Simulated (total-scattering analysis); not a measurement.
# Chemical order in liquid NaF

600 atoms of liquid NaF at 1200 K were simulated by classical molecular dynamics, Lennard-Jones and Coulomb ion parameters for SPC/E (Joung and Cheatham, J. Phys. Chem. B 112, 9020 (2008)), full charges. The density is 1.76 g/cm³. All curves are averages over 8.4 ps. How it was made: 600 atoms placed at random at 1.94 g/cm³, melted at 1800 K for 8 ps, cooled at 100 K/ps. Whether it lies above its melting point isn't tested.

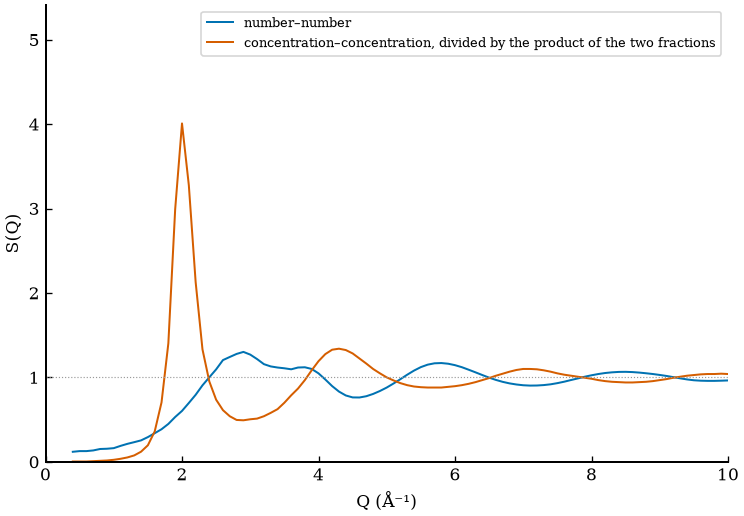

The number–number function only asks where atoms sit, not which kind they are. It is highest at 2.89 Å⁻¹. The concentration function asks how Na and F are spread over those places. Its peak of 4.0 at 2.01 Å⁻¹ means that they alternate, in waves of 2π/2.01 = 3.1 Å (like atoms, both kinds taken together, are mostly 3.6 Å apart). In a random mix it would be 1 at every Q.

Measured cost: 30 s on 1 thread of Arm Neoverse V1, shared host (LAMMPS, dynamics of 15110 steps in all, NaF, 600 atoms).
